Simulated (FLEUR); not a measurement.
# I: 7 runs along one coordinate

System: I (Fmmm, 1 atom in the cell).
Method: Kohn-Sham DFT of a periodic cell, PBE, all-electron, no spin polarisation (FLEUR MaX-R8.1 (later development tree)).

The 7 runs differ only in the geometry, by an even scaling of the cell at fixed fractional positions. The structure derives from a Materials Project entry.

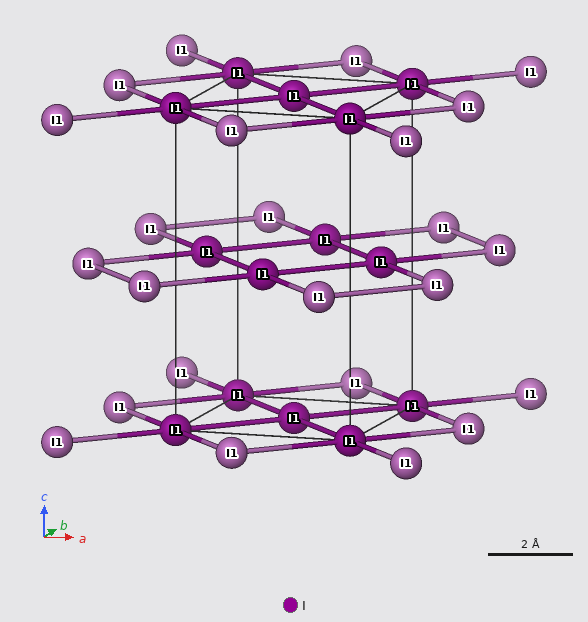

Figure 1. The structure of run 4 (ball-and-stick view of the cell 4 times as large as that of the calculation, set on its symmetry axes, seen slightly off an axis; neighbours outside the cell are drawn fainter; atoms are numbered from 1 in the order of the input).

### Input of run 4
```
<?xml version="1.0" encoding="UTF-8" standalone="no"?>
<fleurInput fleurInputVersion="0.39">
   <comment>
      I                                                                                                   
   </comment>
   <calculationSetup>
      <cutoffs Kmax="4.1" Gmax="12.7" GmaxXC="12.7" numbands="0"/>
      <scfLoop itmax="60" minDistance="0.00001" maxIterBroyd="15" imix="Anderson" alpha="0.05" precondParam="0.0" spinf="2.0" sdNocoIR="T"/>
      <coreElectrons ctail="T" frcor="F" kcrel="0" coretail_lmax="0"/>
      <xcFunctional name="pbe" relativisticCorrections="F"/>
      <magnetism jspins="1"/>
      <soc l_soc="F" theta="0.0" phi="0.0" spav="F"/>
      <expertModes spex="0" secvar="F"/>
      <geometryOptimization l_f="T" forcealpha="1.0" forcemix="BFGS" epsdisp="0.0005" epsforce="0.0002"/>
      <ldaU l_linMix="F" mixParam="0.05" spinf="1.0"/>
   </calculationSetup>
   <cell>
      <bzIntegration valenceElectrons="23.0" mode="hist" fermiSmearingEnergy="0.00183747">
         <kPointListSelection listName="default-1"/>
         <!-- k-points included here -->
         <xi:include xmlns:xi="http://www.w3.org/2001/XInclude" href="kpts.xml"> </xi:include>
      </bzIntegration>
      <!-- symmetry operations included here -->
      <xi:include xmlns:xi="http://www.w3.org/2001/XInclude" href="sym.xml"> </xi:include>
      <bulkLattice scale="1.0">
         <bravaisMatrix>
            <row-1>    0.0000000000000000     4.4703369571244878     7.3885270412058022</row-1>
            <row-2>    4.1427435299589099     0.0000000000000000     7.3885270412058022</row-2>
            <row-3>    4.1427435299589099     4.4703369571244878     0.0000000000000000</row-3>
         </bravaisMatrix>
      </bulkLattice>
   </cell>
   <atomSpecies>
      <species name="Iodine (I)" element="I" atomicNumber="53">
         <mtSphere radius="2.66" gridPoints="879" logIncrement="0.015"/>
         <atomicCutoffs lmax="11" lnonsphr="8"/>
         <electronConfig flipSpins="F">
            <coreConfig>(1s1/2) (2s1/2) (2p1/2) (2p3/2) (3s1/2) (3p1/2) (3p3/2) (4s1/2) (3d3/2) (3d5/2)</coreConfig>
            <valenceConfig>(4p1/2) (4p3/2) (5s1/2) (4d3/2) (4d5/2) (5p1/2) (5p3/2)</valenceConfig>
            <stateOccupation state="(5p1/2)" spinUp="0.833333" spinDown="0.833333"/>
            <stateOccupation state="(5p3/2)" spinUp="1.666667" spinDown="1.666667"/>
         </electronConfig>
         <energyParameters s="5" p="5" d="5" f="4"/>
         <lo type="SCLO" l="1" n="4" eDeriv="0"/>
         <lo type="SCLO" l="1" n="4" eDeriv="1"/>
         <lo type="SCLO" l="2" n="4" eDeriv="0"/>
         <lo type="SCLO" l="2" n="4" eDeriv="1"/>
         <lo type="SCLO" l="0" n="5" eDeriv="2"/>
         <lo type="SCLO" l="3" n="4" eDeriv="2"/>
      </species>
   </atomSpecies>
   <atomGroups>
      <atomGroup species="Iodine (I)">
         <relPos label="                   1">.0000000000 .0000000000 .0000000000</relPos>
         <force calculate="T" relaxXYZ="TTT"/>
      </atomGroup>
   </atomGroups>
   <output dos="F" band="F" slice="F">
      <checks vchk="F" cdinf="F"/>
      <bandDOS minEnergy="-.5*Htr" maxEnergy="0.5*Htr" sigma="0.015" storeEVData="T"/>
      <vacuumDOS vacdos="F" integ="F" star="F" nstars="0" locx1="0.0" locy1="0.0" locx2="0.0" locy2="0.0" nstm="0" tworkf="0.0"/>
      <unfoldingBand unfoldBand="F" supercellX="1" supercellY="1" supercellZ="1"/>
      <plotting iplot="0" polar="F">
         <plot TwoD="T" vec1="  1.0  0.0  0.0" vec2="  0.0  1.0  0.0" vec3="  0.0  0.0  1.0" zero="  0.0  0.0  0.0" file="plot"/>
      </plotting>
      <chargeDensitySlicing numkpt="0" minEigenval="0.0" maxEigenval="0.0" nnne="0" pallst="F"/>
      <specialOutput eonly="F"/>
      <moessbauerParams electricFieldGradient="T" isomerShift="T" coreHyperfine="T" valenceHyperfine="T"/>
      <magneticCircularDichroism mcd="F" energyLo="-10.0" energyUp="0.0"/>
   </output>
  <!-- We include the file relax.xml here to enable relaxations (see documentation) -->
  <xi:include xmlns:xi="http://www.w3.org/2001/XInclude" href="relax.xml"> <xi:fallback/> </xi:include>
</fleurInput>
```

Command:
```bash
inpgen -f crystal.txt -profile fastHighL; fleur_MPI
```

Lattice vectors (Å) and fractional positions of run 4:
```
   0.000000    2.365600    3.909840
   2.192245    0.000000    3.909840
   2.192245    2.365600    0.000000
I   0.000000  0.000000  0.000000
```

Run 5 has the same physical settings and fractional positions; its lattice vectors (Å) are:
```
   0.000000    2.381267    3.935734
   2.206764    0.000000    3.935734
   2.206764    2.381267    0.000000
```

### Results, with one run withheld

```tsv
run	volume per atom (Å³)	free energy per atom, from the lowest run given (meV)
1	38.120	20.87
2	38.931	10.64
3	39.742	3.81
4	40.553	0.00
5	41.364	?
6	42.175	0.07
7	42.986	3.36
```

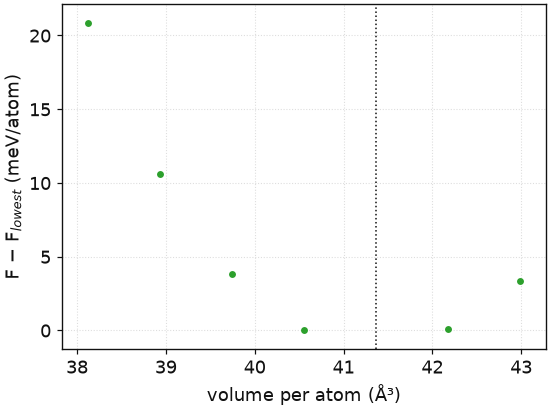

Figure 2. Free energy per atom of the runs given; the dotted line marks run 5.

Fit the runs given and predict run 5.

A cubic polynomial in V^(−2/3) (the Birch–Murnaghan form), fitted to the 6 runs given, misses them by under 0.01 meV per atom. With x = V^(−2/3) − 0.08499 Å⁻², it reads F = 0.65541 + 2693.6 x + 1.0176e+06 x² + 7.5555e+06 x³ (meV per atom). At run 5 it gives −1.14 meV per atom, and the run itself gives −1.14. The fit has its minimum at 41.336 Å³ per atom, where V d²F/dV² gives 23.8 GPa. Cell shape and fractional positions are held, so this is the stiffness under even scaling; the relaxed bulk modulus wasn't computed and can be far lower in a crystal of layers, chains or molecules like this one.

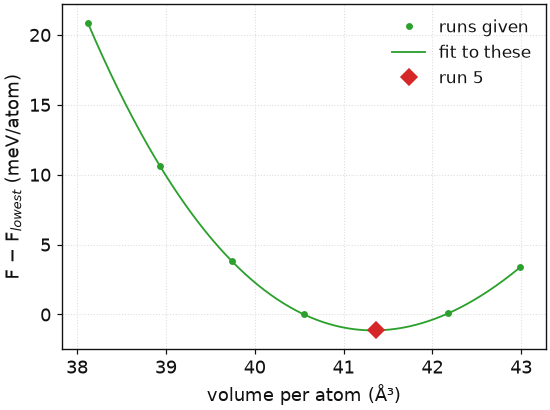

Figure 3. The fit and the withheld run.

### Output (run 5)
```
Welcome to FLEUR        (www.flapw.de)
      MaX-Release 8.1          (www.max-centre.eu)

 ========== k-point set info ==========
 Selected k-point list: default-1
 k-point list type: mesh
 9 x 9 x 9
 Number of k points: 125

 ------------Calculation Setup---------------------------
 Number of MPI-tasks      :            1
 Number of PE/node        :            1
 Number of OMP-threads    :            1
 Most efficient MPI parallelization for:
           1           5          25         125
 Additional eigenvalue parallelization possible
 Number of basis functions:          380
 Approximate size of matrices (H+S) per k-point:         0.002 GB
 --------------------------------------------------------

 Iteration:     1   Distance:       4.91785357 me/bohr^3

 Iteration:     2   Distance:       4.61820127 me/bohr^3

 Iteration:     3   Distance:       0.95448141 me/bohr^3

 Iteration:     4   Distance:       0.14016149 me/bohr^3

 Iteration:     5   Distance:       0.12745576 me/bohr^3

 Iteration:     6   Distance:       0.01784930 me/bohr^3

 Iteration:     7   Distance:       0.00246383 me/bohr^3

 Iteration:     8   Distance:       0.00220553 me/bohr^3

 Iteration:     9   Distance:       0.00020172 me/bohr^3

 Iteration:    10   Distance:       0.00003460 me/bohr^3

 Iteration:    11   Distance:       0.00002735 me/bohr^3

 Iteration:    12   Distance:       0.00000250 me/bohr^3

 ********************************************************************
 Run finished successfully
 Stop message:
   all done
 ********************************************************************
```

Notes: The cell holds an odd number of electrons but the run has no spin polarisation, so it comes out as a metal.

Wall times: PBE equation of state (6 runs), 53 to 62 s each; PBE single point, 1.8 min. They ran on one thread of Arm Neoverse V1. This isn't a like-for-like benchmark. The hosts were shared with other jobs, which can slow a run.
